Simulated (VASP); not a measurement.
# AlN: structure and properties in VASP, part 3 of 5

Aim: relax AlN with r2SCAN, compute its properties on that cell and hold them against experiment. Left out of this account: 1 further run (core levels: core levels are not valid at this level). The start is a cell from a database of measured crystal structures.

VASP 6.6.1, plane waves and PAW; the level of theory is named at each step.

So far, least gap on mesh and path (eV): step 4 (bands along the symmetry lines (r2SCAN)) 4.93. The relaxed cell has a = 3.106, c = 4.974 Å (conventional setting).

**5. Density of states (r2SCAN)**

Level of this step: r2SCAN; plane waves and PAW (Al, N) (VASP).

A density of states needs more k-points than a total energy; ISMEAR = -5 takes tetrahedra, and LORBIT projects the states on the PAW spheres. The mesh is finer than in the run before.

INCAR

```
SYSTEM = AlN
PREC = Accurate
ENCUT = 520
EDIFF = 1E-06
NELM = 100
ISMEAR = -5
SIGMA = 0.05
LREAL = .FALSE.
ALGO = Normal
METAGGA = R2SCAN
LASPH = .TRUE.
NBANDS = 22
LORBIT = 11
LWAVE = .FALSE.
LCHARG = .FALSE.
KPAR = 4
NEDOS = 2001
```

POSCAR

```
AlN
1.0
    3.1057024824      0.0000000000      0.0000000000
   -1.5528512412      2.6896172464      0.0000000000
    0.0000000000      0.0000000000      4.9738875170
Al N
2 2
Direct
    0.6666666667      0.3333333333      0.0000683508
    0.3333333333      0.6666666667      0.5000683508
    0.6666666667      0.3333333333      0.3819316492
    0.3333333333      0.6666666667      0.8819316492
```

KPOINTS

```
Automatic mesh
0
Gamma
12 12 7
0 0 0
```

Potentials, in the order of the species: Al and N (PBE family, release 64).

Run with:

```bash
mpirun -np 4 vasp_std
```

The log of the run:

```text
[... set-up lines as in an earlier step ...]
 entering main loop
       N       E                     dE             d eps       ncg     rms          rms(c)
DAV:   1     0.277056906320E+02    0.27706E+02   -0.71865E+03  3344   0.677E+02
DAV:   2    -0.440088207784E+02   -0.71715E+02   -0.67212E+02  4194   0.165E+02
DAV:   3    -0.470998264679E+02   -0.30910E+01   -0.30710E+01  4190   0.317E+01
DAV:   4    -0.471199002619E+02   -0.20074E-01   -0.20072E-01  3908   0.280E+00
DAV:   5    -0.471201935245E+02   -0.29326E-03   -0.29326E-03  4190   0.345E-01    0.126E+01
DAV:   6    -0.381426627419E+02    0.89775E+01   -0.56328E+00  4008   0.148E+01    0.510E+00
DAV:   7    -0.384175731525E+02   -0.27491E+00   -0.11080E+00  4112   0.549E+00    0.339E+00
DAV:   8    -0.384644541277E+02   -0.46881E-01   -0.58497E-02  3488   0.195E+00    0.998E-01
DAV:   9    -0.384558943298E+02    0.85598E-02   -0.13039E-02  4156   0.822E-01    0.204E-01
DAV:  10    -0.384563937748E+02   -0.49944E-03   -0.17008E-03  3830   0.224E-01    0.792E-02
DAV:  11    -0.384563551190E+02    0.38656E-04   -0.37723E-05  4142   0.434E-02    0.253E-02
DAV:  12    -0.384563605830E+02   -0.54639E-05   -0.29600E-06  3788   0.106E-02    0.323E-02
DAV:  13    -0.384563530621E+02    0.75208E-05   -0.51616E-06  3872   0.164E-02    0.877E-03
DAV:  14    -0.384563519290E+02    0.11331E-05   -0.52417E-07  2032   0.461E-03    0.632E-03
DAV:  15    -0.384563519557E+02   -0.26712E-07   -0.78765E-08  1924   0.233E-03
   1 F= -.38456352E+02 E0= -.38456352E+02  d E =0.000000E+00
```

It took 45 s on 4 MPI ranks of Intel Xeon Platinum 8259CL at 2.50GHz (Skylake/Cascade Lake), shared host; peak memory 0.76 GiB.

OUTCAR, selected parts (step 5):

```text
   k-points           NKPTS =     76   k-points in BZ     NKDIM =     76   number of bands    NBANDS=     22

   NELECT =      16.0000    total number of electrons

 E-fermi :   5.9554

 k-point     1 :       0.0000    0.0000    0.0000
  band No.  band energies     occupation
    ...
      4       5.0434      2.00000
      5       5.0434      2.00000
      6       5.7063      2.00000
      7       5.7063      2.00000
      8       5.9392      2.00000
      9      10.8687      0.00000
     10      13.4824      0.00000
     11      17.5691      0.00000
     12      17.9832      0.00000
     13      17.9832      0.00000
    ...

  Total       -0.0212991     -0.0212991     -0.0012589      0.0000000      0.0000000      0.0000000
  in kB       -0.8213439     -0.8213439     -0.0485481      0.0000000      0.0000000      0.0000000
  external PRESSURE =      -0.5637453 kB  Pullay stress =       0.0000000 kB

 POSITION                                       TOTAL-FORCE (eV/Angst)
 -----------------------------------------------------------------------------------
      1.55285      0.89654      0.00034        -0.000000     -0.000000      0.007300
     -0.00000      1.79308      2.48728         0.000000      0.000000      0.007300
      1.55285      0.89654      1.89969         0.000000     -0.000000     -0.007300
     -0.00000      1.79308      4.38663        -0.000000      0.000000     -0.007300
 -----------------------------------------------------------------------------------
    total drift:                               -0.000000     -0.000000     -0.018505

  FREE ENERGIE OF THE ION-ELECTRON SYSTEM (eV)
  ---------------------------------------------------
  free  energy   TOTEN  =       -38.4563519557 eV

  energy  without entropy=      -38.4563519557  energy(sigma->0) =      -38.45635196

[... 9 parts as in an earlier step ...]

[... 7 further parts left out ...]
```

This step gave:

```
irreducible k-points           : 76
Fermi energy                   : 5.955 eV
pressure                       : -0.05637 GPa
gap on the k-mesh              : 4.930 eV
least direct gap on the k-mesh : 4.930 eV
```

The density of states has structure finer than the step of the table below, so its rows give means over 2 eV, whole bins alone (the curve runs from -12.0 to 12.6 eV). Peaks (eV: height): total -4.9: 3.39, -1.4: 3.93, -0.9: 5.52, 10.8: 3.13; N p -4.9: 1.11, -0.9: 3.06, 10.8: 0.561; Al p -1.4: 0.299, -1.0: 0.375, 10.1: 0.237, 10.6: 0.262; Al s -4.9: 0.376, 10.1: 0.279, 10.8: 0.264, 12.2: 0.409; N s -4.0: 0.065, 6.9: 0.188, 8.0: 0.098, 9.6: 0.129.

States under -12.0 eV and over 12.6 eV are left out. The density of states by energy, zero at the valence-band top; means over each step; values in states/eV/cell:

```csv
energy (eV),total,N p,Al p,Al s,N s
-8,0,0,0,0,0
-6,0.638,0.202,0.0308,0.0767,0.00725
-4,1.66,0.593,0.0891,0.152,0.0415
-2,2.58,1.25,0.199,0.0566,0.0165
0,1.13,0.638,0.0634,0.00392,0.00129
2,0,0,0,0,0
4,2.5e-5,0,0,2.3e-6,9.1e-6
6,0.876,0.0805,0.0730,0.0325,0.0654
8,1.14,0.167,0.0898,0.0476,0.0725
10,1.83,0.270,0.145,0.161,0.0668
```

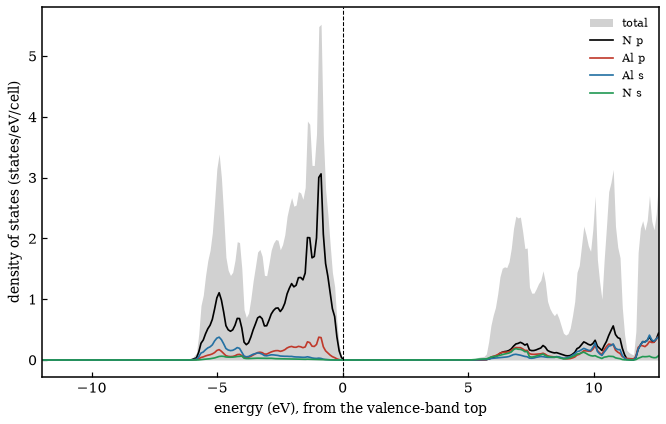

Density of states, plotted against energy.

The gap on this mesh is 4.93 eV. In the top eV of the valence band the largest shares in the PAW spheres are N p 56 % and Al p 6 %. The rest lies in smaller channels or between the spheres.

**6. Zone-centre phonons (r2SCAN)**

Zone-centre modes test whether the atoms sit at a minimum within this cell. IBRION = 6 takes the force constants from differences of forces between displaced cells, so the forces must be tight.

INCAR

```
SYSTEM = AlN
PREC = Accurate
ENCUT = 520
EDIFF = 1E-08
NELM = 100
ISMEAR = 0
SIGMA = 0.05
LREAL = .FALSE.
ALGO = Normal
METAGGA = R2SCAN
LASPH = .TRUE.
NBANDS = 14
LORBIT = 11
LWAVE = .FALSE.
LCHARG = .FALSE.
KPAR = 4
IBRION = 6
NFREE = 2
POTIM = 0.015
ISIF = 2
NSW = 1
```

POSCAR is that of step 5.

KPOINTS

```
Automatic mesh
0
Gamma
8 8 5
0 0 0
```

Run with:

```bash
mpirun -np 4 vasp_std
```

The log of the run:

```text
[... set-up lines as in an earlier step ...]
 entering main loop
       N       E                     dE             d eps       ncg     rms          rms(c)
DAV:   1     0.370594643375E+02    0.37059E+02   -0.77260E+03   840   0.106E+03
DAV:   2    -0.429978941502E+02   -0.80057E+02   -0.73374E+02  1160   0.212E+02
DAV:   3    -0.470897970294E+02   -0.40919E+01   -0.40735E+01  1086   0.511E+01
DAV:   4    -0.471198133758E+02   -0.30016E-01   -0.30012E-01  1002   0.499E+00
DAV:   5    -0.471202117216E+02   -0.39835E-03   -0.39834E-03  1086   0.584E-01    0.126E+01
DAV:   6    -0.381335894485E+02    0.89866E+01   -0.10054E+01  1050   0.233E+01    0.522E+00
DAV:   7    -0.384147322546E+02   -0.28114E+00   -0.14550E+00  1038   0.825E+00    0.338E+00
DAV:   8    -0.384685549154E+02   -0.53823E-01   -0.10528E-01   936   0.333E+00    0.911E-01
DAV:   9    -0.384558671355E+02    0.12688E-01   -0.35645E-02  1050   0.151E+00    0.236E-01
DAV:  10    -0.384563647343E+02   -0.49760E-03   -0.30009E-03  1044   0.405E-01    0.112E-01
DAV:  11    -0.384563135452E+02    0.51189E-04   -0.11088E-04  1080   0.102E-01    0.280E-02
DAV:  12    -0.384563131857E+02    0.35959E-06   -0.91025E-06  1032   0.244E-02    0.130E-02
DAV:  13    -0.384563081794E+02    0.50062E-05   -0.40237E-06  1086   0.162E-02    0.193E-03
DAV:  14    -0.384563072386E+02    0.94083E-06   -0.13552E-07  1038   0.354E-03    0.157E-03
DAV:  15    -0.384563073545E+02   -0.11594E-06   -0.29139E-08  1116   0.133E-03    0.169E-04
DAV:  16    -0.384563073493E+02    0.51944E-08   -0.76777E-10   636   0.276E-04
   1 F= -.38456307E+02 E0= -.38456307E+02  d E =-.599009E-18
 Found     4 degrees of freedom:
 Finite differences POTIM= 0.01500 DOF=   4
 bond charge predicted
       N       E                     dE             d eps       ncg     rms          rms(c)
DAV:   1    -0.384543368893E+02    0.19705E-02   -0.27406E-02  4614   0.130E+00    0.615E-02
DAV:   2    -0.384544461894E+02   -0.10930E-03   -0.79149E-04  6390   0.246E-01    0.445E-02
DAV:   3    -0.384544468771E+02   -0.68763E-06   -0.29266E-05  5490   0.518E-02    0.218E-02
DAV:   4    -0.384544495165E+02   -0.26394E-05   -0.11291E-05  6334   0.303E-02    0.529E-03
DAV:   5    -0.384544495333E+02   -0.16778E-07   -0.11461E-06  5064   0.946E-03    0.165E-03
DAV:   6    -0.384544494777E+02    0.55567E-07   -0.65794E-08  6312   0.213E-03    0.734E-04
DAV:   7    -0.384544495692E+02   -0.91456E-07   -0.25123E-09  3504   0.455E-04    0.214E-04
DAV:   8    -0.384544495882E+02   -0.19040E-07   -0.61640E-10  3342   0.275E-04    0.316E-05
DAV:   9    -0.384544495893E+02   -0.11119E-08   -0.10449E-10  2748   0.898E-05
   2 F= -.38454450E+02 E0= -.38454450E+02  d E =-.276732E-17
[...]
3 F= -.38454450E+02 E0= -.38454450E+02  d E =-.235804E-17
[...]
4 F= -.38453875E+02 E0= -.38453875E+02  d E =-.117853E-10
[...]
5 F= -.38453845E+02 E0= -.38453845E+02  d E =-.239812E-14
[...]
6 F= -.38454437E+02 E0= -.38454437E+02  d E =-.143295E-15
[...]
7 F= -.38454437E+02 E0= -.38454437E+02  d E =-.640521E-16
[...]
8 F= -.38453834E+02 E0= -.38453834E+02  d E =-.848227E-15
 Finite differences progress:
  Degree of freedom:   4/  4
  Displacement:        1/  2
  Total:               7/  8
 bond charge predicted
       N       E                     dE             d eps       ncg     rms          rms(c)
DAV:   1    -0.384581643880E+02   -0.43303E-02   -0.32016E+00  1120   0.143E+01    0.336E-01
DAV:   2    -0.384549461633E+02    0.32182E-02   -0.22543E-02  1480   0.135E+00    0.159E-01
DAV:   3    -0.384540515778E+02    0.89459E-03   -0.20481E-03  1306   0.441E-01    0.459E-02
DAV:   4    -0.384540949698E+02   -0.43392E-04   -0.45772E-04  1456   0.164E-01    0.244E-02
DAV:   5    -0.384541029165E+02   -0.79467E-05   -0.13758E-05  1372   0.322E-02    0.158E-02
DAV:   6    -0.384541069045E+02   -0.39880E-05   -0.46701E-06  1390   0.230E-02    0.174E-03
DAV:   7    -0.384541070112E+02   -0.10664E-06   -0.50337E-07  1396   0.719E-03    0.132E-03
DAV:   8    -0.384541070676E+02   -0.56432E-07   -0.61527E-08  1468   0.258E-03    0.908E-04
DAV:   9    -0.384541071162E+02   -0.48649E-07   -0.81976E-09   854   0.962E-04    0.468E-04
DAV:  10    -0.384541071605E+02   -0.44221E-07   -0.45878E-09   752   0.683E-04    0.819E-05
DAV:  11    -0.384541071537E+02    0.67371E-08   -0.61059E-10   692   0.231E-04
   9 F= -.38454107E+02 E0= -.38454107E+02  d E =-.648889E-11
 Finite differences progress:
  Degree of freedom:   4/  4
  Displacement:        2/  2
  Total:               8/  8
```

Run time: 4.3 min. Hardware: 4 MPI ranks; peak memory 1.1 GiB.

OUTCAR, selected parts (step 6):

```text
   NELECT =      16.0000    total number of electrons

 E-fermi :   6.1166

 k-point     1 :       0.0000    0.0000    0.0000
  band No.  band energies     occupation
    ...
      4       5.0543      2.00000
      5       5.0543      2.00000
      6       5.7176      2.00000
      7       5.7176      2.00000
      8       5.9140      2.00000
      9      10.8664      0.00000
     10      13.4771      0.00000
     11      17.5466      0.00000
     12      17.9856      0.00000
     13      17.9856      0.00000
    ...

  Total       -0.1040186     -0.1040186      0.1920700      0.0000000      0.0000000      0.0000000
  in kB       -4.0112097     -4.0112097      7.4066825      0.0000000      0.0000000      0.0000000
  external PRESSURE =      -0.2052456 kB  Pullay stress =       0.0000000 kB

 POSITION                                       TOTAL-FORCE (eV/Angst)
 -----------------------------------------------------------------------------------
      1.55285      0.89654      0.00034        -0.000000      0.000000     -0.096649
     -0.00000      1.79308      2.48728         0.000000     -0.000000     -0.095907
      1.55285      0.89654      1.88469        -0.000000      0.000000      0.312965
     -0.00000      1.79308      4.38663         0.000000      0.000000     -0.120409
 -----------------------------------------------------------------------------------
    total drift:                                0.000001     -0.000000     -0.021888

  FREE ENERGIE OF THE ION-ELECTRON SYSTEM (eV)
  ---------------------------------------------------
  free  energy   TOTEN  =       -38.4541071537 eV

  energy  without entropy=      -38.4541071537  energy(sigma->0) =      -38.45410715

 Eigenvectors and eigenvalues of the dynamical matrix
 ----------------------------------------------------

   1 f  =   22.249545 THz   139.798016 2PiTHz  742.164942 cm-1    92.016684 meV
             X         Y         Z           dx          dy          dz
      1.552851  0.896539  0.000340    -0.000000    0.000000   -0.014183
     -0.000000  1.793078  2.487284    -0.000000    0.000000    0.014183
      1.552851  0.896539  1.899685     0.000000   -0.000000   -0.706965
     -0.000000  1.793078  4.386629     0.000000   -0.000000    0.706965

   2 f  =   20.463021 THz   128.572951 2PiTHz  682.572896 cm-1    84.628215 meV
             X         Y         Z           dx          dy          dz
      1.552851  0.896539  0.000340     0.000002   -0.413329   -0.000000
     -0.000000  1.793078  2.487284     0.000002   -0.413329    0.000000
      1.552851  0.896539  1.899685    -0.000002    0.573724    0.000000
     -0.000000  1.793078  4.386629    -0.000002    0.573724    0.000000

   3 f  =   20.463021 THz   128.572951 2PiTHz  682.572896 cm-1    84.628215 meV
             X         Y         Z           dx          dy          dz
      1.552851  0.896539  0.000340    -0.413329   -0.000002    0.000000
     -0.000000  1.793078  2.487284    -0.413329   -0.000002   -0.000000
      1.552851  0.896539  1.899685     0.573724    0.000002   -0.000000
     -0.000000  1.793078  4.386629     0.573724    0.000002   -0.000000

   4 f  =   20.083042 THz   126.185476 2PiTHz  669.898184 cm-1    83.056752 meV
             X         Y         Z           dx          dy          dz
      1.552851  0.896539  0.000340    -0.000001    0.378240    0.000000
     -0.000000  1.793078  2.487284     0.000001   -0.378240   -0.000000
      1.552851  0.896539  1.899685    -0.000002    0.597440   -0.000000
     -0.000000  1.793078  4.386629     0.000002   -0.597440   -0.000000

   5 f  =   20.083042 THz   126.185476 2PiTHz  669.898184 cm-1    83.056752 meV
             X         Y         Z           dx          dy          dz
      1.552851  0.896539  0.000340     0.378240    0.000001   -0.000000
     -0.000000  1.793078  2.487284    -0.378240   -0.000001    0.000000
      1.552851  0.896539  1.899685     0.597440    0.000002    0.000000
     -0.000000  1.793078  4.386629    -0.597440   -0.000002    0.000000

   6 f  =   18.721963 THz   117.633564 2PiTHz  624.497470 cm-1    77.427783 meV
             X         Y         Z           dx          dy          dz
      1.552851  0.896539  0.000340     0.000000   -0.000000    0.411649
     -0.000000  1.793078  2.487284    -0.000000    0.000000    0.411649
      1.552851  0.896539  1.899685     0.000000   -0.000000   -0.574931
     -0.000000  1.793078  4.386629    -0.000000    0.000000   -0.574931

   7 f  =   16.675018 THz   104.772225 2PiTHz  556.218714 cm-1    68.962300 meV
             X         Y         Z           dx          dy          dz
      1.552851  0.896539  0.000340     0.000000   -0.000000    0.706965
     -0.000000  1.793078  2.487284    -0.000000    0.000000   -0.706965
      1.552851  0.896539  1.899685     0.000000   -0.000000   -0.014183
     -0.000000  1.793078  4.386629    -0.000000    0.000000    0.014183

   8 f  =    7.505791 THz    47.160275 2PiTHz  250.366235 cm-1    31.041443 meV
             X         Y         Z           dx          dy          dz
      1.552851  0.896539  0.000340    -0.000006   -0.597440   -0.000000
     -0.000000  1.793078  2.487284     0.000006    0.597440   -0.000000
      1.552851  0.896539  1.899685     0.000004    0.378240   -0.000000
     -0.000000  1.793078  4.386629    -0.000004   -0.378240   -0.000000

   9 f  =    7.505791 THz    47.160275 2PiTHz  250.366235 cm-1    31.041443 meV
             X         Y         Z           dx          dy          dz
      1.552851  0.896539  0.000340    -0.597440    0.000006    0.000000
     -0.000000  1.793078  2.487284     0.597440   -0.000006   -0.000000
      1.552851  0.896539  1.899685     0.378240   -0.000004   -0.000000
     -0.000000  1.793078  4.386629    -0.378240    0.000004   -0.000000

  10 f/i=    0.000954 THz     0.005993 2PiTHz    0.031815 cm-1     0.003945 meV
             X         Y         Z           dx          dy          dz
      1.552851  0.896539  0.000340    -0.566453   -0.091050   -0.000000
     -0.000000  1.793078  2.487284    -0.566453   -0.091050   -0.000000
      1.552851  0.896539  1.899685    -0.408091   -0.065596   -0.000000
     -0.000000  1.793078  4.386629    -0.408091   -0.065596   -0.000000

  11 f/i=    0.000954 THz     0.005993 2PiTHz    0.031815 cm-1     0.003945 meV
             X         Y         Z           dx          dy          dz
      1.552851  0.896539  0.000340    -0.091050    0.566453    0.000000
     -0.000000  1.793078  2.487284    -0.091050    0.566453    0.000000
      1.552851  0.896539  1.899685    -0.065596    0.408091    0.000000
     -0.000000  1.793078  4.386629    -0.065596    0.408091    0.000000

  12 f/i=    0.053898 THz     0.338653 2PiTHz    1.797853 cm-1     0.222905 meV
             X         Y         Z           dx          dy          dz
      1.552851  0.896539  0.000340     0.000000    0.000000   -0.574931
     -0.000000  1.793078  2.487284     0.000000    0.000000   -0.574931
      1.552851  0.896539  1.899685     0.000000    0.000000   -0.411649
     -0.000000  1.793078  4.386629     0.000000    0.000000   -0.411649

 ELASTIC MODULI CONTR FROM IONIC RELAXATION (kBar)
 Direction    XX          YY          ZZ          XY          YZ          ZX
 --------------------------------------------------------------------------------
 XX        -708.8842    349.5849    399.1390      0.0000      0.0000      0.0000
 YY         349.5849   -708.8842    399.1390      0.0000     -0.0000     -0.0000
 ZZ         399.1390    399.1390   -886.7923     -0.0000      0.0000      0.0000
 XY           0.0000      0.0000     -0.0000   -529.2346      0.0000      0.0000
 YZ           0.0000     -0.0000      0.0000      0.0000   -137.0089      0.0000
 ZX           0.0000     -0.0000      0.0000     -0.0000      0.0000   -137.0086
 --------------------------------------------------------------------------------

[... 9 parts as in an earlier step ...]

[... 8 further parts left out ...]
```

CONTCAR:

```
AlN
   1.00000000000000
     3.1057024823999999    0.0000000000000000    0.0000000000000000
    -1.5528512412000000    2.6896172464000001    0.0000000000000000
     0.0000000000000000    0.0000000000000000    4.9738875169999996
  Al              N
     2     2
Direct
     0.6666666667000030    0.3333333332999970    0.0000683507999995
     0.3333333332999970    0.6666666667000030    0.5000683507999995
     0.6666666667000030    0.3333333332999970    0.3789158994572203
     0.3333333332999970    0.6666666667000030    0.8819316491999984
```

The last energy, forces, stress and levels in OUTCAR belong to the last displaced cell, not to the cell of POSCAR.

This step gave:

```yaml
bands: 14
irreducible_k_points: 30
pressure_of_the_cell: -0.06117 GPa
largest_force_of_the_cell: 0.007256 eV/Å
```

Transverse limit, no LO-TO splitting. Modes at Γ, with each element's share of the kinetic energy:

```csv
mode,frequency (cm⁻¹),symmetry,Al %,N %
1,-1.8,acoustic,66,34
2,0.0,acoustic,66,34
3,0.0,acoustic,66,34
4,250.4,E2,71,29
5,250.4,E2,71,29
6,556.2,B,100,0
7,624.5,A1,34,66
8,669.9,E2,29,71
9,669.9,E2,29,71
10,682.6,E1,34,66
11,682.6,E1,34,66
12,742.2,B,0,100
```

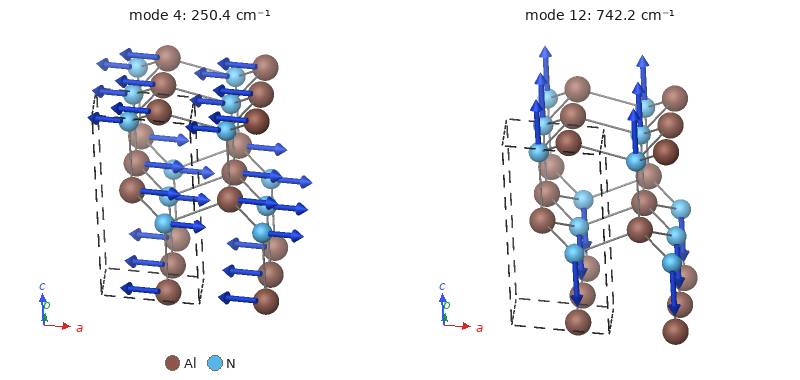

Displacement patterns of modes 4 and 12 at Γ; arrows are exaggerated. 2×3×1 cells are drawn. Some periodic images of atoms are drawn too.

The three acoustic modes lie within 1.8 cm⁻¹ of zero, and all others are real. By the characters of their eigenvectors the optical modes sort into (cm⁻¹) Raman active: E2 250, A1 624, E2 670, E1 683; infrared active: A1 624, E1 683; silent: B 556, B 742. B labels carry no number here, since it depends on the setting of the axes.

[end of part 3 of 5]

[Lines on the potential files, build, host, timing and source positions are cut from VASP's logs without a mark.]

[Logs are printed without paths, hosts, clocks, repeated set-up lines and the standing remarks that a program may print on its own settings, such as how far it seeks lower states.]

[Hosts, paths, dates, database ids (printed as entryN), source tags and the programs' standing remarks are cut or masked in the printed files.]

[A measured line is paired with the nearest computed mode of its activity, which favours agreement.]

[In band tables of VASP the shares of atoms and orbitals are scaled to a sum of 1 inside the atoms' spheres.]
